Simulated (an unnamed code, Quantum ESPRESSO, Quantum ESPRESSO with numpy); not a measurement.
# Quantum ESPRESSO and the unnamed code on the carriers of TlCl, part 2 of 4

How far can the band-edge numbers of TlCl be trusted? Compute them twice, with different programs.

Quantum ESPRESSO 7.5 and the unnamed code; DFT LDA, scalar-relativistic, plane waves, PseudoDojo norm-conserving pseudopotentials.

So far. Step 2 (Ground state, Quantum ESPRESSO): At this level the gap is 1.73 eV on the k-mesh of the self-consistent run, which can miss the band edges.

### Step 3. Bands over the whole zone, Quantum ESPRESSO

Transport needs the bands over the whole zone. They are solved at fixed density on 18×18×18 points, with empty bands.

nscf.in reads:

```
 &control
  verbosity = 'high'
    calculation='nscf',
    prefix='x',
    outdir='./tmp',
    pseudo_dir='./pseudo',
 /
 &system
  nbnd = 18
    ibrav=0,
    nat=2,
    ntyp=2,
    ecutwfc=62.0,
    occupations='fixed',
 /
 &electrons
  diago_full_acc = .true.
  diago_thr_init = 1.0d-9
    conv_thr=1.0d-12,
    mixing_beta=0.7,
    electron_maxstep=100,
 /
ATOMIC_SPECIES
 Tl    204.3800  Tl.upf
 Cl     35.4500  Cl.upf
CELL_PARAMETERS angstrom
     0.000000000    3.096905610    3.096905610
     3.096905610    0.000000000    3.096905610
     3.096905610    3.096905610    0.000000000
ATOMIC_POSITIONS crystal
 Tl     0.000000000   0.000000000   0.000000000
 Cl     0.500000000   0.500000000   0.500000000
K_POINTS automatic
 18 18 18 0 0 0
```

Command:

```
$ OMP_NUM_THREADS=1 mpirun -n 4 pw.x -nk 4 -in nscf.in > nscf.out
```

Log:

```text
[banner, memory and clock lines left out]
Program PWSCF v.7.5

     Atomic positions and unit cell read from directory:
     ./tmp/x.save/

     Message from routine setup:
     using ibrav=0 with symmetry is DISCOURAGED, use correct ibrav instead

     G-vector sticks info

     bravais-lattice index     =            0
     lattice parameter (alat)  =       8.2764  a.u.
     unit-cell volume          =     400.8764 (a.u.)^3
     number of atoms/cell      =            2
     number of atomic types    =            2
     number of electrons       =        20.00
     number of Kohn-Sham states=           18
     kinetic-energy cutoff     =      62.0000  Ry
     charge density cutoff     =     248.0000  Ry
     Exchange-correlation= SLA  PW   NOGX NOGC
                           (   1   4   0   0   0   0   0)

     celldm(1)=   8.276407  celldm(2)=   0.000000  celldm(3)=   0.000000
     celldm(4)=   0.000000  celldm(5)=   0.000000  celldm(6)=   0.000000

     crystal axes: (cart. coord. in units of alat)
               a(1) = (   0.000000   0.707107   0.707107 )
               a(2) = (   0.707107   0.000000   0.707107 )
               a(3) = (   0.707107   0.707107   0.000000 )

     reciprocal axes: (cart. coord. in units 2 pi/alat)
               b(1) = ( -0.707107  0.707107  0.707107 )
               b(2) = (  0.707107 -0.707107  0.707107 )
               b(3) = (  0.707107  0.707107 -0.707107 )

     PseudoPot. # 1 for Tl read from file:
     ./pseudo/Tl.upf
     Pseudo is Norm-conserving + core correction, Zval = 13.0
     Using radial grid of 1936 points,  6 beta functions with:
                l(1) =   0
                l(2) =   0
                l(3) =   1
                l(4) =   1
                l(5) =   2
                l(6) =   2

     PseudoPot. # 2 for Cl read from file:
     ./pseudo/Cl.upf
     Pseudo is Norm-conserving + core correction, Zval =  7.0
     Using radial grid of 1016 points,  6 beta functions with:
                l(1) =   0
                l(2) =   0
                l(3) =   1
                l(4) =   1
                l(5) =   2
                l(6) =   2

     atomic species   valence    mass     pseudopotential
     Tl               13.00   204.38000     Tl( 1.00)
     Cl                7.00    35.45000     Cl( 1.00)

     48 Sym. Ops., with inversion, found

   Cartesian axes

     site n.     atom                  positions (alat units)
         1        Tl     tau(   1) = (   0.0000000   0.0000000   0.0000000  )
         2        Cl     tau(   2) = (   0.7071068   0.7071068   0.7071068  )

   Crystallographic axes

     site n.     atom                  positions (cryst. coord.)
         1        Tl     tau(   1) = (  0.0000000  0.0000000  0.0000000  )
         2        Cl     tau(   2) = (  0.5000000  0.5000000  0.5000000  )

     number of k points=   195
                       cart. coord. in units 2pi/alat
        k(    1) = (   0.0000000   0.0000000   0.0000000), wk =   0.0003429
        k(    2) = (   0.0392837   0.0392837  -0.0392837), wk =   0.0027435
        k(    3) = (   0.0785674   0.0785674  -0.0785674), wk =   0.0027435
        k(    4) = (   0.1178511   0.1178511  -0.1178511), wk =   0.0027435
        k(    5) = (   0.1571348   0.1571348  -0.1571348), wk =   0.0027435
        k(    6) = (   0.1964186   0.1964186  -0.1964186), wk =   0.0027435
        [...]

                       cryst. coord.
        k(    1) = (   0.0000000   0.0000000   0.0000000), wk =   0.0003429
        k(    2) = (  -0.0000000  -0.0000000   0.0555556), wk =   0.0027435
        k(    3) = (  -0.0000000  -0.0000000   0.1111111), wk =   0.0027435
        k(    4) = (   0.0000000   0.0000000   0.1666667), wk =   0.0027435
        k(    5) = (  -0.0000000  -0.0000000   0.2222222), wk =   0.0027435
        k(    6) = (  -0.0000000  -0.0000000   0.2777778), wk =   0.0027435
        [...]

     Dense  grid:    26469 G-vectors     FFT dimensions: (  45,  45,  45)

     The potential is recalculated from file :
     ./tmp/x.save/charge-density

     Starting wfcs are   13 randomized atomic wfcs +    5 random wfcs

     Band Structure Calculation
     Davidson diagonalization with overlap

     Computing kpt #:     1  of    49 on this pool

     Computing kpt #:     2  of    49 on this pool

     Computing kpt #:     3  of    49 on this pool

     Computing kpt #:     4  of    49 on this pool

     Computing kpt #:     5  of    49 on this pool

     Computing kpt #:     6  of    49 on this pool

     Computing kpt #:     7  of    49 on this pool

     Computing kpt #:     8  of    49 on this pool

     Computing kpt #:     9  of    49 on this pool

     Computing kpt #:    10  of    49 on this pool

     Computing kpt #:    11  of    49 on this pool

     Computing kpt #:    12  of    49 on this pool

     Computing kpt #:    13  of    49 on this pool

     Computing kpt #:    14  of    49 on this pool

     Computing kpt #:    15  of    49 on this pool

     Computing kpt #:    16  of    49 on this pool

[...]
Computing kpt #:    42  of    49 on this pool

     Computing kpt #:    43  of    49 on this pool

     Computing kpt #:    44  of    49 on this pool

     Computing kpt #:    45  of    49 on this pool

     Computing kpt #:    46  of    49 on this pool

     Computing kpt #:    47  of    49 on this pool

     Computing kpt #:    48  of    49 on this pool

     Computing kpt #:    49  of    49 on this pool

     ethr =  1.00E-09,  avg # of iterations = 34.7

     End of band structure calculation

          k = 0.0000 0.0000 0.0000 (  3287 PWs)   bands (ev):

    -9.4031  -4.8710  -4.8710  -4.8710  -4.8553  -4.8553   0.6568   2.6670
     2.6670   2.6670  12.1061  12.1061  12.1061  13.5421  13.5421  13.5421
    15.1537  15.2321

          k = 0.0393 0.0393-0.0393 (  3326 PWs)   bands (ev):

    -9.3956  -4.8711  -4.8698  -4.8698  -4.8567  -4.8567   0.5812   2.6740
     2.6740   2.7586  11.7071  11.9395  11.9395  13.5473  13.6308  13.6308
    15.4205  15.5435

          k = 0.0786 0.0786-0.0786 (  3323 PWs)   bands (ev):

    -9.3739  -4.8716  -4.8699  -4.8699  -4.8575  -4.8575   0.3910   2.6946
     2.6946   2.9966  10.9225  11.5529  11.5529  13.4582  13.8357  13.8357
    15.9660  16.4116

          k = 0.1179 0.1179-0.1179 (  3317 PWs)   bands (ev):

    -9.3403  -4.8774  -4.8774  -4.8726  -4.8511  -4.8511   0.1500   2.7267
     2.7267   3.3175  10.0844  11.0951  11.0951  13.3663  14.1065  14.1065
    16.6581  17.1251

     [... levels at further points cut ...]
          k =-0.7071 0.3143-0.0000 (  3292 PWs)   bands (ev):

    -9.1534  -4.8732  -4.8636  -4.8409  -4.7817  -4.7044   0.3257   1.5119
     1.6807   3.8742   9.2166   9.8883   9.9276  14.2017  15.1538  17.4809
    18.1100  18.9786

     highest occupied, lowest unoccupied level (ev):     5.1217    6.8515

     XML data file, pseudopotentials, collected wavefunctions
```

Numbers from this step:

```
gap on the band mesh : 1.730 eV
```

### Step 4. Effective masses, Quantum ESPRESSO

The curvature is taken from levels at small steps around each extremum, in 13 directions and at two step lengths.

bands.in, as its differences from nscf.in of step 3:

```diff
@@ -2,3 +2,3 @@
   verbosity = 'high'
-    calculation='nscf',
+    calculation='bands',
     prefix='x',
@@ -32,3 +32,12 @@
  Cl     0.500000000   0.500000000   0.500000000
-K_POINTS automatic
- 18 18 18 0 0 0
+K_POINTS crystal
+ 106
+   0.000000000  0.000000000 -0.500000000 1
+   0.000000000  0.019715513 -0.480284487 1
+   0.019715513  0.000000000 -0.480284487 1
+   0.019715513  0.019715513 -0.500000000 1
+   0.013940973  0.013940973 -0.472118053 1
+  -0.013940973  0.013940973 -0.500000000 1
+   0.013940973  0.027881947 -0.486059027 1
+  -0.013940973  0.000000000 -0.486059027 1
+      [... 98 more points cut here ...]
```

Command:

```
$ OMP_NUM_THREADS=1 mpirun -n 4 pw.x -nk 4 -in bands.in > bands.out
```

Log:

```text
[banner, memory and clock lines left out]
Program PWSCF v.7.5

     Atomic positions and unit cell read from directory:
     ./tmp/x.save/

     Message from routine setup:
     using ibrav=0 with symmetry is DISCOURAGED, use correct ibrav instead

     G-vector sticks info

     bravais-lattice index     =            0
     lattice parameter (alat)  =       8.2764  a.u.
     unit-cell volume          =     400.8764 (a.u.)^3
     number of atoms/cell      =            2
     number of atomic types    =            2
     number of electrons       =        20.00
     number of Kohn-Sham states=           18
     kinetic-energy cutoff     =      62.0000  Ry
     charge density cutoff     =     248.0000  Ry
     Exchange-correlation= SLA  PW   NOGX NOGC
                           (   1   4   0   0   0   0   0)

     celldm(1)=   8.276407  celldm(2)=   0.000000  celldm(3)=   0.000000
     celldm(4)=   0.000000  celldm(5)=   0.000000  celldm(6)=   0.000000

     crystal axes: (cart. coord. in units of alat)
               a(1) = (   0.000000   0.707107   0.707107 )
               a(2) = (   0.707107   0.000000   0.707107 )
               a(3) = (   0.707107   0.707107   0.000000 )

     reciprocal axes: (cart. coord. in units 2 pi/alat)
               b(1) = ( -0.707107  0.707107  0.707107 )
               b(2) = (  0.707107 -0.707107  0.707107 )
               b(3) = (  0.707107  0.707107 -0.707107 )

     PseudoPot. # 1 for Tl read from file:
     ./pseudo/Tl.upf
     Pseudo is Norm-conserving + core correction, Zval = 13.0
     Using radial grid of 1936 points,  6 beta functions with:
                l(1) =   0
                l(2) =   0
                l(3) =   1
                l(4) =   1
                l(5) =   2
                l(6) =   2

     PseudoPot. # 2 for Cl read from file:
     ./pseudo/Cl.upf
     Pseudo is Norm-conserving + core correction, Zval =  7.0
     Using radial grid of 1016 points,  6 beta functions with:
                l(1) =   0
                l(2) =   0
                l(3) =   1
                l(4) =   1
                l(5) =   2
                l(6) =   2

     atomic species   valence    mass     pseudopotential
     Tl               13.00   204.38000     Tl( 1.00)
     Cl                7.00    35.45000     Cl( 1.00)

     48 Sym. Ops., with inversion, found

   Cartesian axes

     site n.     atom                  positions (alat units)
         1        Tl     tau(   1) = (   0.0000000   0.0000000   0.0000000  )
         2        Cl     tau(   2) = (   0.7071068   0.7071068   0.7071068  )

   Crystallographic axes

     site n.     atom                  positions (cryst. coord.)
         1        Tl     tau(   1) = (  0.0000000  0.0000000  0.0000000  )
         2        Cl     tau(   2) = (  0.5000000  0.5000000  0.5000000  )

     number of k points=   106
                       cart. coord. in units 2pi/alat
        k(    1) = (  -0.3535534  -0.3535534   0.3535534), wk =   0.0188679
        k(    2) = (  -0.3256714  -0.3535534   0.3535534), wk =   0.0188679
        k(    3) = (  -0.3535534  -0.3256714   0.3535534), wk =   0.0188679
        k(    4) = (  -0.3535534  -0.3535534   0.3814353), wk =   0.0188679
        k(    5) = (  -0.3338379  -0.3338379   0.3535534), wk =   0.0188679
        k(    6) = (  -0.3338379  -0.3732689   0.3535534), wk =   0.0188679
        [...]

                       cryst. coord.
        k(    1) = (  -0.0000000  -0.0000000  -0.5000000), wk =   0.0188679
        k(    2) = (  -0.0000000   0.0197155  -0.4802845), wk =   0.0188679
        k(    3) = (   0.0197155  -0.0000000  -0.4802845), wk =   0.0188679
        k(    4) = (   0.0197155   0.0197155  -0.5000000), wk =   0.0188679
        k(    5) = (   0.0139410   0.0139410  -0.4721181), wk =   0.0188679
        k(    6) = (  -0.0139410   0.0139410  -0.5000000), wk =   0.0188679
        [...]

     Dense  grid:    26469 G-vectors     FFT dimensions: (  45,  45,  45)

     The potential is recalculated from file :
     ./tmp/x.save/charge-density

     Starting wfcs are   13 randomized atomic wfcs +    5 random wfcs

     Band Structure Calculation
     Davidson diagonalization with overlap

     Computing kpt #:     1  of    27 on this pool

     Computing kpt #:     2  of    27 on this pool

     Computing kpt #:     3  of    27 on this pool

     Computing kpt #:     4  of    27 on this pool

     Computing kpt #:     5  of    27 on this pool

     Computing kpt #:     6  of    27 on this pool

     Computing kpt #:     7  of    27 on this pool

     Computing kpt #:     8  of    27 on this pool

     Computing kpt #:     9  of    27 on this pool

     Computing kpt #:    10  of    27 on this pool

     Computing kpt #:    11  of    27 on this pool

     Computing kpt #:    12  of    27 on this pool

     Computing kpt #:    13  of    27 on this pool

     Computing kpt #:    14  of    27 on this pool

     Computing kpt #:    15  of    27 on this pool

     Computing kpt #:    16  of    27 on this pool

[...]
Computing kpt #:    20  of    27 on this pool

     Computing kpt #:    21  of    27 on this pool

     Computing kpt #:    22  of    27 on this pool

     Computing kpt #:    23  of    27 on this pool

     Computing kpt #:    24  of    27 on this pool

     Computing kpt #:    25  of    27 on this pool

     Computing kpt #:    26  of    27 on this pool

     Computing kpt #:    27  of    27 on this pool

     ethr =  1.00E-09,  avg # of iterations = 46.0

     End of band structure calculation

          k =-0.3536-0.3536 0.3536 (  3316 PWs)   bands (ev):

    -9.1400  -4.9314  -4.9314  -4.8862  -4.8027  -4.8027  -0.7662   2.9247
     2.9247   5.1217   6.8515   9.4447   9.4447  14.2894  16.4824  16.5115
    16.5115  18.2507

          k =-0.3257-0.3536 0.3536 (  3305 PWs)   bands (ev):

    -9.1406  -4.9311  -4.9302  -4.8859  -4.8029  -4.8026  -0.7614   2.9125
     2.9242   5.1044   6.8723   9.4490   9.4569  14.2870  16.4646  16.4720
    16.5231  18.2714

          k =-0.3536-0.3257 0.3536 (  3305 PWs)   bands (ev):

    -9.1406  -4.9311  -4.9302  -4.8859  -4.8029  -4.8026  -0.7614   2.9125
     2.9242   5.1044   6.8723   9.4490   9.4569  14.2870  16.4646  16.4720
    16.5231  18.2714

          k =-0.3536-0.3536 0.3814 (  3305 PWs)   bands (ev):

    -9.1406  -4.9311  -4.9302  -4.8859  -4.8029  -4.8026  -0.7614   2.9125
     2.9242   5.1044   6.8723   9.4490   9.4569  14.2870  16.4646  16.4720
    16.5231  18.2714

     [... levels at further points cut ...]
          k =-0.3214-0.3857 0.3214 (  3299 PWs)   bands (ev):

    -9.1410  -4.9290  -4.9272  -4.8848  -4.8032  -4.8024  -0.7473   2.8811
     2.9049   5.0557   6.9271   9.4704   9.4828  14.3044  16.3084  16.5258
    16.5278  18.2519

     XML data file, pseudopotentials, collected wavefunctions
```

Numbers from this step:

- gap: 1.730 eV
- least direct gap at the extrema: 1.730 eV

Principal masses from central differences at 0.008 and 0.03 1/Å; none where several bands meet, where no mass tensor could be fitted or where the gap at the point is too small for a parabola; 0.04 and 0.08 1/Å away from Γ, extrapolated to zero step, since the plane-wave count jumps with k. Band extrema:

```tsv
band	point	k1	k2	k3	valleys in the zone	degeneracy	E - E_VBM (eV)	direct gap there (eV)	m1 (m_e)	m2 (m_e)	m3 (m_e)	DOS mass of one valley (m_e)	conductivity mass (m_e)	non-parabolicity (1/eV)
conduction	L	0	0	-0.5	4	1	1.73	1.73	0.228	0.334	0.334	0.294	0.289	-
valence	L	0	0	-0.5	4	1	0	1.73	0.302	0.372	0.372	0.347	0.345	-
```

Cartesian directions of the cell. Directional masses, by row:

```tsv
band	point	branch from the edge	offset from the edge (eV)	m along 100 (m_e)	m along 010 (m_e)	m along 001 (m_e)	m along 110 (m_e)	m along 101 (m_e)	m along 011 (m_e)	m along 111 (m_e)
conduction	L	1	0	0.289	0.289	0.289	0.254	0.333	0.333	0.317
valence	L	1	0	0.346	0.346	0.346	0.322	0.372	0.372	0.362
```

The refined gap is 1.730 eV, within a few meV of the value on the ground-state mesh. Spin–orbit coupling is left out, and with these heavy atoms it can move the edges and change the masses.

### Step 5. Transport from the interpolated bands, Quantum ESPRESSO

Boltzmann transport with one relaxation time: doping only moves the chemical potential, and τ drops out of the Seebeck and Hall coefficients.

This step: DFT LDA, scalar-relativistic, plane waves, PseudoDojo norm-conserving pseudopotentials (Quantum ESPRESSO with numpy post-processing).

Numbers from this step:

```
hole density-of-states mass at 300 K     : 0.913 m_e, all valleys
electron density-of-states mass at 300 K : 0.754 m_e, all valleys; rough where light
gap used                                 : 1.730 eV
```

Mean of the diagonal. Seebeck coefficient against n-type doping:

```tsv
n-type doping (cm^-3)	300 K (μV/K)	600 K (μV/K)	900 K (μV/K)
1.0e17	-655	-749	-805
1.0e18	-457	-551	-607
3.0e18	-364	-456	-512
1.0e19	-263	-354	-409
3.0e19	-178	-263	-317
1.0e20	-100	-170	-220
3.0e20	-53.2	-101	-142
1.0e21	-26.6	-53.2	-79.2
```

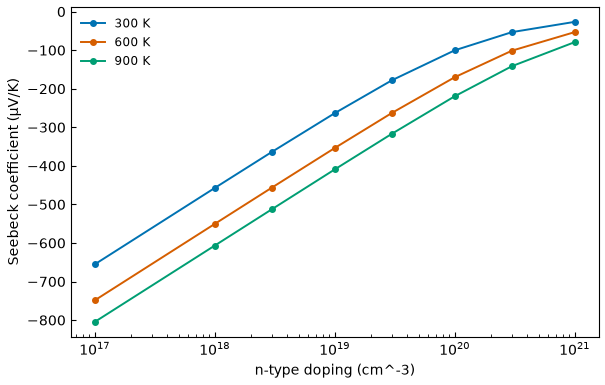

Seebeck coefficient against n-type doping.

Mean of the diagonal. Table of Seebeck coefficient by p-type doping:

```tsv
p-type doping (cm^-3)	300 K (μV/K)	600 K (μV/K)	900 K (μV/K)
1.0e17	679	774	835
1.0e18	481	576	638
3.0e18	387	482	543
1.0e19	286	379	440
3.0e19	198	287	347
1.0e20	116	193	249
3.0e20	64	121	170
1.0e21	34.1	69.8	106
```

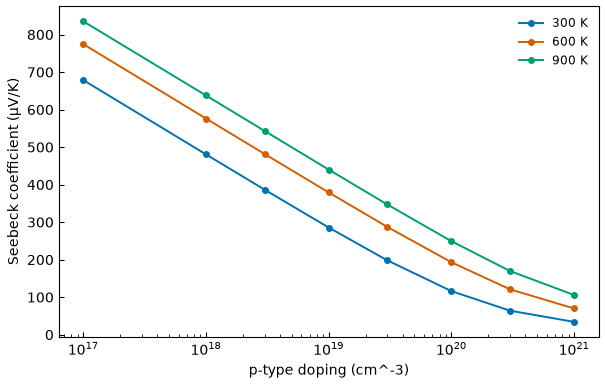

Seebeck coefficient, plotted against p-type doping.

Settings: bands on 18×18×18 points, 1247 star functions (5 a point), sums on 108×108×108; no shift of the gap.

The thermal density-of-states mass of electrons, 0.75 mₑ, agrees with 0.74 mₑ from the curvature and the valley count.

(Part 2 of 4 ends here.)

[Launcher and loader lines and one remark on files are left out of these logs.]

[Logs are printed without paths, hosts, clocks, repeated set-up lines and the standing remarks that a program may print on its own settings, such as how far it seeks lower states.]

[Hosts, paths, dates, database ids (printed as entryN), source tags and the programs' standing remarks are cut or masked in the printed files.]
